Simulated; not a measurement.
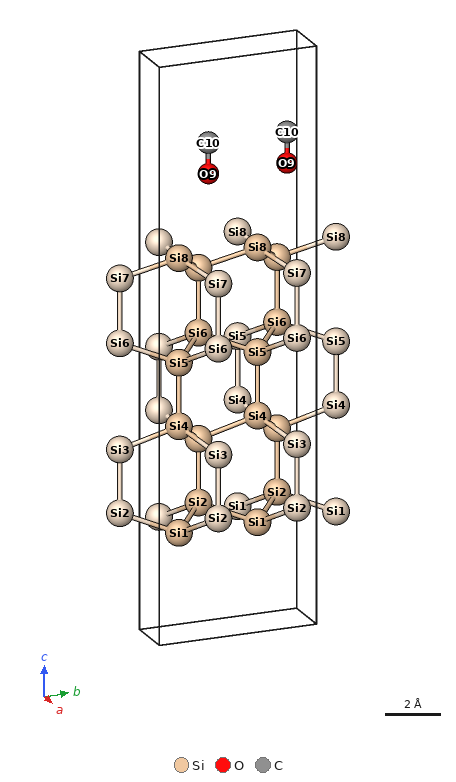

Figure 1. The input geometry (ball-and-stick view of the 1 × 2 repeat of the cell, with the vacuum cut short, seen slightly off an axis; neighbours outside the cell are drawn fainter; atoms are numbered from 1 in the order of the input). An atom can appear more than once, as a periodic image. Near neighbours in the periodic cell (some may lie outside the picture): Si has 3 Si at 2.31 to 2.34 Å; Si has 4 Si at 2.31 to 2.41 Å; O has 1 C at 1.15 Å; C has 1 O at 1.15 Å.

## Single-point calculation of Si8CO

System: Si8CO (slab, 10 atoms in the cell).
Method: DFT PBE+D3(BJ), scalar-relativistic, plane waves, PAW, PAW set soft_1, no spin polarisation.

The structure derives from a Materials Project entry. Figures and captions count atoms from 1; the log counts them from 0 in places.

The program's output:
```
Engine: dft, aarch64-unknown-linux-gnu
Pseudopotentials: kind: paw
Pseudopotential: Si, paw, valence charge 4, recommended cutoff 420 eV (normal), [file]
Pseudopotential: O, paw, valence charge 6, recommended cutoff 420 eV (normal), [file]
Pseudopotential: C, paw, valence charge 4, recommended cutoff 420 eV (normal), [file]
Functional definition: PBE
  parameter kappa = 0.804
  parameter beta = 0.06672455060314922
  exchange = pbe_x(kappa = kappa, mu = beta*pi^2/3)
  correlation = pbe_c(beta = beta)
Crystal: 10 atoms, lattice volume = 366.097 Å³
Basis set: ecut = 420 eV, 7141 PW (Γ), exchange–correlation on 54×54×400 points (8 copies of the dense FFT grid, shifted against one another)
Bands: 31, of which v1, the nominal top of the filled ones, is band 21 counted from 1 (20 counted from 0)
Symmetry: 2 space group operations
Space group: Cm (ITA 8), of the structure as read, at distance tolerance 7.2e-5 Å
k-points: 25 of 81 (time reversal used)
Non-local potential: Si, projectors of the file, l = 0: 2, l = 1: 2, l = 2: 1
Non-local potential: O, projectors of the file, l = 0: 2, l = 1: 2, l = 2: 1
Non-local potential: C, projectors of the file, l = 0: 2, l = 1: 2, l = 2: 1
PAW form: soft (Blöchl's): semilocal exchange-correlation on the pseudo side does not see the compensation charge
PAW one-centre angular grid: Si, 110 points (default); XC on 64 Gauss nodes
PAW one-centre angular grid: O, 110 points (default); XC on 64 Gauss nodes
PAW one-centre angular grid: C, 110 points (default); XC on 64 Gauss nodes
Initial wavefunctions: pseudopotential atomic-orbital guess
Functional: x = pbe(κ = 0.804, μ = 0.2195149727645171), c = pbe(β = 0.06672455060314922)
SCF iter   1: F=—  HF=-5904.422706 eV  |F-HF|=—  |Δ(HF+E_count)|=         —  Δρ=4.29e-2  dr2=7.44e0  ethr=3.10e-3  p=-0.000 e·Å  D=-3.08e-8 V/Å  ΔV_dip=0.00 eV  dr2_dipole=8.66e-1  V_vac-E_F(+/−)=6.32/6.32 eV  ⟨swp⟩=9.6  Hψ=5344  notcnv=0  defer=12
efield: sawtooth ramp at fractional position 0.8664 (placed from the atoms, in the widest stretch of the axis that holds none; the zero of the levels goes with the place), width 0.0400; the density the first Hamiltonian is built on has a dipole p = -0.000 e·Å; the dipole correction subtracts the counter field D = -3.08e-8 V/Å, which shifts the + side's vacuum level by +0.00 eV against the − side's; the planar-averaged density in the ramp window peaks in size at 5.3e-7 e/Å³
preconditioner: auto → LDOS  [insulator: Δε(μ)=0.086 eV  Ē_g=8.154 eV  σ=0.050 eV  W_gap=0.77  n_scr=22 (ndim 8)  ℏωp=12.3 eV  f_vac=0.379  D(μ)=2.25/eV (n_scr^D=8)  ε∞_Penn≈3.3  β→1.0]
SCF iter   2: F=—  HF=-5905.325798 eV  |F-HF|=—  |Δ(HF+E_count)|=   9.03e-1  Δρ=5.93e-2  dr2=1.82e1  ethr=3.10e-3  p=0.233 e·Å  D=1.15e-1 V/Å  ΔV_dip=-3.34 eV  dr2_dipole=8.02e0  V_vac-E_F(+/−)=2.14/5.48 eV  ⟨swp⟩=4.5  Hψ=2477  notcnv=0  defer=83  recentre
SCF iter   3: F=—  HF=-5903.499762 eV  |F-HF|=—  |Δ(HF+E_count)|=    1.83e0  Δρ=2.85e-2  dr2=3.62e0  ethr=3.10e-3  p=-0.075 e·Å  D=-3.72e-2 V/Å  ΔV_dip=1.08 eV  dr2_dipole=3.31e-1  V_vac-E_F(+/−)=6.73/5.65 eV  ⟨swp⟩=3.9  Hψ=2408  notcnv=0  defer=62
SCF iter   4: F=—  HF=-5902.790925 eV  |F-HF|=—  |Δ(HF+E_count)|=   7.09e-1  Δρ=4.70e-3  dr2=1.47e-1  ethr=3.10e-3  p=0.006 e·Å  D=3.00e-3 V/Å  ΔV_dip=-0.09 eV  dr2_dipole=1.24e-2  V_vac-E_F(+/−)=5.17/5.26 eV  ⟨swp⟩=3.0  Hψ=1731  notcnv=0  defer=65
SCF iter   5: F=—  HF=-5902.779944 eV  |F-HF|=—  |Δ(HF+E_count)|=   1.10e-2  Δρ=1.32e-3  dr2=3.33e-2  ethr=3.51e-4  p=-0.004 e·Å  D=-2.17e-3 V/Å  ΔV_dip=0.06 eV  dr2_dipole=3.24e-4  V_vac-E_F(+/−)=5.20/5.14 eV  ⟨swp⟩=2.1  Hψ=1333  notcnv=0  defer=71
SCF iter   6: F=—  HF=-5902.777948 eV  |F-HF|=—  |Δ(HF+E_count)|=   2.00e-3  Δρ=5.65e-4  dr2=5.05e-3  ethr=7.93e-5  p=0.003 e·Å  D=1.37e-3 V/Å  ΔV_dip=-0.04 eV  dr2_dipole=1.71e-4  V_vac-E_F(+/−)=4.94/4.98 eV  ⟨swp⟩=2.2  Hψ=1206  notcnv=0  defer=68
SCF iter   7: F=—  HF=-5902.777343 eV  |F-HF|=—  |Δ(HF+E_count)|=   6.05e-4  Δρ=3.43e-4  dr2=1.61e-3  ethr=1.20e-5  p=-0.006 e·Å  D=-2.72e-3 V/Å  ΔV_dip=0.08 eV  dr2_dipole=3.85e-4  V_vac-E_F(+/−)=4.96/4.88 eV  ⟨swp⟩=2.0  Hψ=1286  notcnv=0  defer=68
SCF iter   8: F=—  HF=-5902.777207 eV  |F-HF|=—  |Δ(HF+E_count)|=   1.36e-4  Δρ=6.02e-5  dr2=4.05e-5  ethr=3.83e-6  p=-0.005 e·Å  D=-2.43e-3 V/Å  ΔV_dip=0.07 eV  dr2_dipole=1.68e-6  V_vac-E_F(+/−)=4.91/4.84 eV  ⟨swp⟩=2.0  Hψ=845  notcnv=0  defer=68
SCF iter   9: F=—  HF=-5902.777126 eV  |F-HF|=—  |Δ(HF+E_count)|=   8.16e-5  Δρ=2.71e-5  dr2=1.60e-5  ethr=9.64e-8  p=-0.006 e·Å  D=-2.92e-3 V/Å  ΔV_dip=0.08 eV  dr2_dipole=2.35e-6  V_vac-E_F(+/−)=4.91/4.83 eV  ⟨swp⟩=2.2  Hψ=1099  notcnv=0  defer=68
SCF iter  10: F=—  HF=-5902.777125 eV  |F-HF|=—  |Δ(HF+E_count)|=   9.19e-7  Δρ=1.23e-5  dr2=1.77e-6  ethr=3.81e-8  p=-0.006 e·Å  D=-3.03e-3 V/Å  ΔV_dip=0.09 eV  dr2_dipole=1.20e-6  V_vac-E_F(+/−)=4.91/4.83 eV  ⟨swp⟩=2.0  Hψ=883  notcnv=0  defer=68
SCF iter  11: F=—  HF=-5902.777125 eV  |F-HF|=—  |Δ(HF+E_count)|=   6.82e-8  Δρ=5.06e-6  dr2=6.27e-7  ethr=4.22e-9  p=-0.006 e·Å  D=-3.11e-3 V/Å  ΔV_dip=0.09 eV  dr2_dipole=2.84e-7  V_vac-E_F(+/−)=4.91/4.82 eV  ⟨swp⟩=2.4  Hψ=975  notcnv=0  defer=68
SCF iter  12: F=—  HF=-5902.777125 eV  |F-HF|=—  |Δ(HF+E_count)|=  4.42e-10  Δρ=3.12e-6  dr2=5.38e-7  ethr=1.49e-9  p=-0.006 e·Å  D=-3.12e-3 V/Å  ΔV_dip=0.09 eV  dr2_dipole=3.12e-7  V_vac-E_F(+/−)=4.91/4.82 eV  ⟨swp⟩=1.0  Hψ=702  notcnv=0  defer=68
SCF iter  13: F=-5902.777124 eV  HF=-5902.777125 eV  |F-HF|=4.27e-8  |Δ(HF+E_count)|=   2.30e-9  Δρ=1.21e-6  dr2=3.17e-8  ethr=2.38e-10  p=-0.006 e·Å  D=-3.12e-3 V/Å  ΔV_dip=0.09 eV  dr2_dipole=1.56e-8  V_vac-E_F(+/−)=4.91/4.82 eV  ⟨swp⟩=21.2  Hψ=7601  notcnv=0
SCF 1 converged in 13 iterations: F = -5902.777124 eV  dr2 = 3.17e-8
  greatest PAW one-centre occupation: 0.892 electrons in one spin orbital (limit 2), on the O atom at site 8 (counted from 0), in its partial waves of l = 0
```

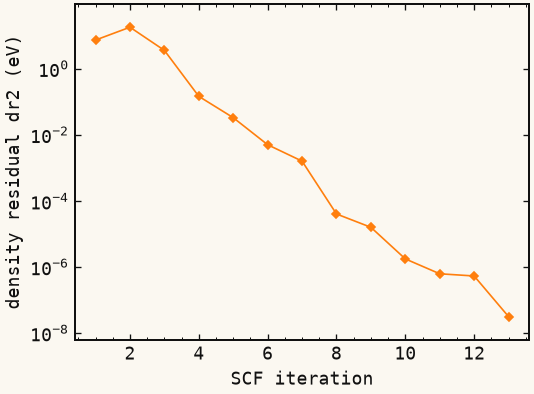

Figure 2. Convergence of the self-consistent field: density residual dr2 against the SCF iteration. The residual comes down, with one marked jump up, by a factor of about 2.5, at step 2.

```
WARN: The output density's exchange-correlation potential varies sharply where the density is thin. Do not read a vacuum level from v_tot or v_xc, or from such a field of the output density. On a cell that repeats whose density bears no net charge and no dipole along the vacuum's axis use v_es (v_loc + v_h of the components); under efield.dipole_correction with no amplitude use v_es + v_field, which holds any external_charges[].barrier, or the levels of the report's work_function block, which leave it out; under a non-zero efield.amplitude the vacuum is tilted and has no level; on a cell that repeats and bears such a dipole with no correction it is tilted too, and efield.dipole_correction with no amplitude gives each side of its ramp a level where efield: is served; in a cell that repeats whose density bears a net charge (total_charge, or a fill off its count) it is curved and has none; of a slab under crystal.periodic whose density bears no net charge use v_es, which has a level on each side, short of where the two are joined; of another it falls or rises all the way out and has none; of a slab beside external_charges read slab_vacuum_level instead, which it has where they leave it neutral. The grid or the basis barely resolves most such structure, and the values can differ between equally converged runs; as a rule a tighter scf.convergence.dr2_threshold does not remove it. Where the density itself ripples (under the LDA too) a higher basis.ecutwfc lessens it. The files hold the spikes' plane waves up to the density's cutoff. Files: v_tot_of_output_density and the like, and their columns of v_z.tsv (output.write_potential); v_xc_of_output_density and the like, and their columns of v_comp_z.tsv (output.write_potential_components). Measured: with its Gaussian average of σ = 0.25 Å subtracted twice, the exchange-correlation potential is over 0.1 eV at 52 of the grid points where the equally averaged density (valence and model cores) is under 1e-3 e/Å³, and 0.197 eV at the most among them, at an averaged density of 9.6e-4 e/Å³. The input density's (outcome.potential() and, of a run that writes arrays, v_tot and v_xc) is over 0.1 eV, so measured, at 48 points of its own thin density, 0.197 eV at the most. See output.write_potential in the manual, Limitations
SCF converged after 13 iterations
Free energy (F): -5902.777124 eV
Harris-Foulkes:  -5902.777125 eV  (|F-HF|=4.27e-8)
Internal energy: -5902.770868 eV  (E = F + TS)
E sigma→0 (E₀):  -5902.773996 eV
Entropy (-TS):   -0.006257 eV (-0.626 meV/atom)
Fermi energy:    0.610361 eV
Dipole field:    D = -0.003001 V/Å  (p = -0.006071 e·Å, saw-weighted, corrected)
Work function:   Φ+ = 4.9127 eV   Φ− = 4.8256 eV
Levels:          The Fermi level and band energies are counted from a zero that moves with the ramp; work functions are not
--- Per-component energies (eV) ---
  E_band       = -239.976401
  E_kinetic    = 565.700469
  E_local      = -11984.637168  (includes V_loc(G=0)·N_el)
  E_nonlocal   = 262.001452
  E_hartree    = 5750.377573
  E_xc         = -563.357541
  E_vxc        = -521.466267  (∫ρ·V_xc dr)
  E_paw        = -4353.876947  (= ΣΔE_a)
  E_vpaw       = -62.337184  (= ΣTr[D̂ρ^β])
  E_aug_tail   = 0.001083  (compensation charges beyond the density's cutoff)
  E_efield     = 0.000009  (sawtooth field / dipole correction)
  E_vefield    = -0.005150  (∫n·V_field dr)
  E_ewald      = 4423.449508
  E_disp       = -2.429306  (pairwise vdW)
  E_smearing   = -0.006257  (= −TS)
  E_closure    = -0.000000  (closes the sum)
  Σ components = -5902.777124   (vs F -5902.777124, Δ=0.00e0)
--- Forces (eV/Å), atoms counted from 1 ---
  atom   1  Si     0.00000000     0.00451935     0.47221057
  atom   2  Si    -0.00000000    -0.00186791    -0.64383203
  atom   3  Si    -0.00000000    -0.00306315     0.23221349
  atom   4  Si     0.00000000     0.00131730    -0.04767716
  atom   5  Si    -0.00000000    -0.00178992     0.01456345
  atom   6  Si     0.00000000     0.00381351     0.02692108
  atom   7  Si     0.00000000     0.00147671    -0.01959972
  atom   8  Si    -0.00000000    -0.06248048    -0.09120333
  atom   9  O      0.00000000     0.08274120     1.50348292
  atom  10  C     -0.00000000    -0.02467497    -1.44708400
  max |Σ_I F_I| component: 8.34e-6 eV/Å
--- Band table (eV; the first three rows and the last of 25) ---
  k-point 0: bands = ["-24.2239", "-11.2904", "-10.7603", "-10.0454", "-9.4416", "-9.3027", "-6.6234", "-6.6223", "-5.6968", "-4.6114", "-4.0437", "-2.0708", "-0.6069", "-0.6060", "-0.2204", "-0.2192", "0.2742", "0.2752", "0.3696", "0.7191", "0.7192", "1.3646", "2.0767", "2.6042", "3.0851", "3.0853", "3.2879", "3.2986", "3.5709", "3.6775", "3.6782"]
  k-point 1: bands = ["-24.2202", "-11.1455", "-10.6159", "-9.9032", "-9.3993", "-9.1819", "-6.6898", "-6.6345", "-5.6243", "-4.5424", "-3.9986", "-2.1156", "-1.6562", "-1.2241", "-0.8889", "-0.6516", "-0.4940", "-0.3418", "0.0095", "0.4580", "0.5810", "1.2911", "2.5088", "2.9767", "3.1143", "3.2680", "3.4741", "3.5452", "3.7991", "3.8908", "4.1829"]
  k-point 2: bands = ["-24.2108", "-10.7182", "-10.1910", "-9.5122", "-9.3151", "-8.7602", "-6.8431", "-6.6651", "-5.5460", "-4.3832", "-4.1634", "-3.1617", "-2.9378", "-2.4266", "-2.1152", "-1.4219", "-1.2398", "-1.0165", "-0.5016", "-0.0476", "0.7283", "0.8166", "2.1767", "2.4353", "2.7090", "3.1600", "3.1928", "3.7921", "4.1138", "4.3593", "4.6780"]
  k-point 24: bands = ["-24.1954", "-9.6447", "-9.3395", "-9.1087", "-8.3963", "-7.6585", "-6.9991", "-6.7830", "-6.3517", "-5.6041", "-4.8282", "-4.1583", "-4.1002", "-3.3365", "-3.3087", "-2.8490", "-2.2665", "-2.1137", "-1.7556", "-1.1982", "0.4327", "0.8167", "2.2573", "2.8519", "3.0390", "3.3257", "3.8292", "4.4057", "4.4171", "4.7709", "4.8839"]
```

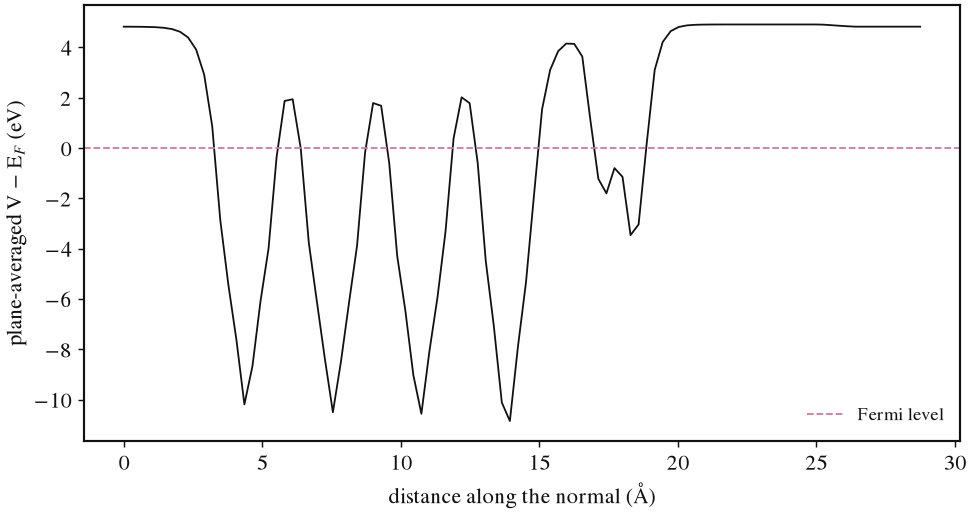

Figure 3. Plane average of the electrostatic potential energy of an electron across the cell, from the Fermi level. The vacuum level lies 4.91 eV above the Fermi level on the upper side and 4.83 eV on the lower.

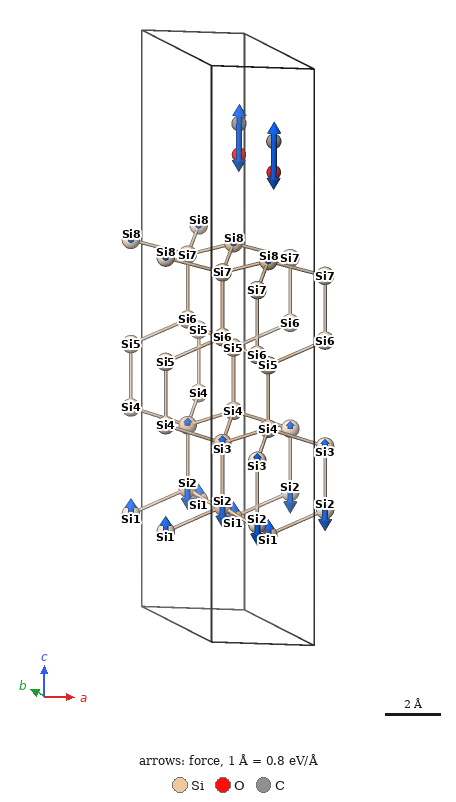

Figure 4. Forces on the atoms as blue arrows (ball-and-stick view of the 1 × 2 repeat of the cell, with the vacuum cut short, seen slightly off an axis; neighbours outside the cell are drawn fainter; atoms are numbered from 1 in the order of the input); the smallest are left out. The largest act on O9 (1.51 eV/Å); C10 (1.45 eV/Å); Si2 (0.64 eV/Å); Si1 (0.47 eV/Å). The geometry is not a stationary point of this energy.

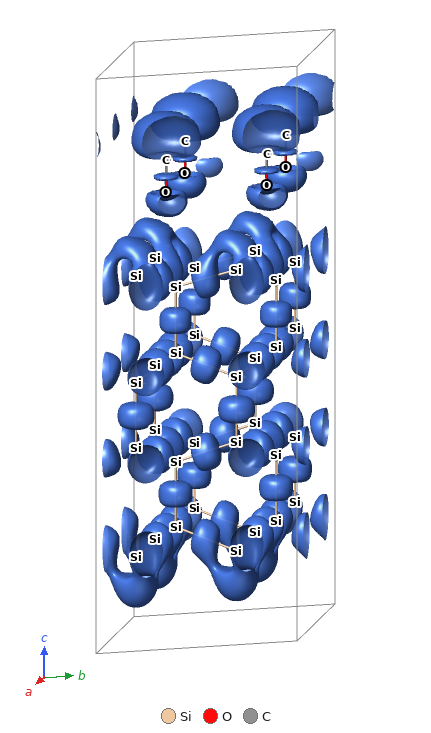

Figure 5. Isosurface of the electron localisation function at 0.8 (blue), seen slightly off an axis. Only the valence region is drawn (cores and ρ < 0.01 e/Å³ removed). Sticks mark near contacts. Profiles from the grid: C–O (1.15 Å): the ELF peaks at about 0.85 between the atoms (inside overlapping PAW spheres, so only a guide) (a multiple bond by its length, whose ELF region spreads away from the axis). In a PAW calculation such maps are meaningful between the atoms, not at the nuclei.

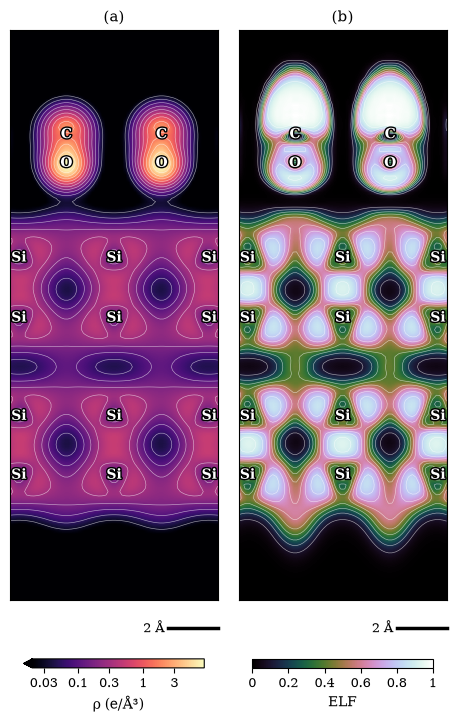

Figure 6. (a) valence electron density; (b) ELF on the (010) plane of the calculation cell, a cut from vacuum to vacuum. The section cuts through Si, O and C sites. C–O (1.15 Å): the density is about 4 e/Å³ at the midpoint; the ELF peaks at about 0.85 between the atoms (inside overlapping PAW spheres, so only a guide); a multiple bond by its length, whose ELF region spreads away from the axis. Si–Si (2.36 Å): ρ at the midpoint is about 0.53 e/Å³, a local maximum along the line; the ELF peaks at about 0.95 between the atoms, which marks a covalent bond. The density dies away to nearly zero in the vacuum.

This output came from the following input.

Input file:
```yaml
crystal:
  lattice:
    - [3.8155170209, 0.0, 0.0]
    - [-1.9077585104, 3.3043346686, 0.0]
    - [0.0, 0.0, 29.0374813843]
  atoms:
    - { symbol: Si, position: [0.6666666667, 0.3333333333, 0.137752994] }
    - { symbol: Si, position: [0.3333333333, 0.6666666667, 0.1651887582] }
    - { symbol: Si, position: [0.3333333333, 0.6666666667, 0.2464562197] }
    - { symbol: Si, position: [0.6666666667, 0.3333333333, 0.2738919838] }
    - { symbol: Si, position: [0.6666666667, 0.3333333333, 0.3550179461] }
    - { symbol: Si, position: [0.3333333333, 0.6666666667, 0.3820480154] }
    - { symbol: Si, position: [0.3333333333, 0.6666666667, 0.4649561733] }
    - { symbol: Si, position: [0.6666666667, 0.3333333333, 0.4885920096] }
    - { symbol: O, position: [0.8333333333, 0.6666666667, 0.59535058] }
    - { symbol: C, position: [0.8333333333, 0.6666666667, 0.6349545658] }
basis:
  ecutwfc: 420
kpoints:
  mp_grid: { grid: [9, 9, 1] }
hamiltonian:
  xc: pbe
  pseudopotentials: { kind: paw, paw: { folder: soft_1 } }
  dispersion: d3bj
scf:
  occupations: { method: gaussian, width: 0.05 }
output:
  forces: true
  eigenvalues: true
  write_density: true
  write_potential: true
  elf: true
  volumetric_format: npy
efield:
  axis: 3
  dipole_correction: true
  ramp_width: 0.04
```

Launched with:
```bash
dft run input.yaml --threads 1 --pin off --max-ram 3072MiB --backend cpu --events-out ev --progress --plain --runs-dir out
```

Summary:

- outcome: converged
- electrons treated: 42
- free energy: −5902.7771 eV
- work function, top face: 4.91 eV
- work function, bottom face: 4.83 eV
- Fermi energy: 0.610 eV
- gap on the k-point mesh: none (metallic)
- work function (upper face): 4.91 eV
- largest force (length of the vector): 1.506 eV/Å
- hardware: 1 thread of Arm Neoverse N1, 24 GiB of memory available, shared host
- wall time: 83 s
- peak memory: 0.57 GiB

The program warns: the exchange-correlation potential is rough where the density is thin.
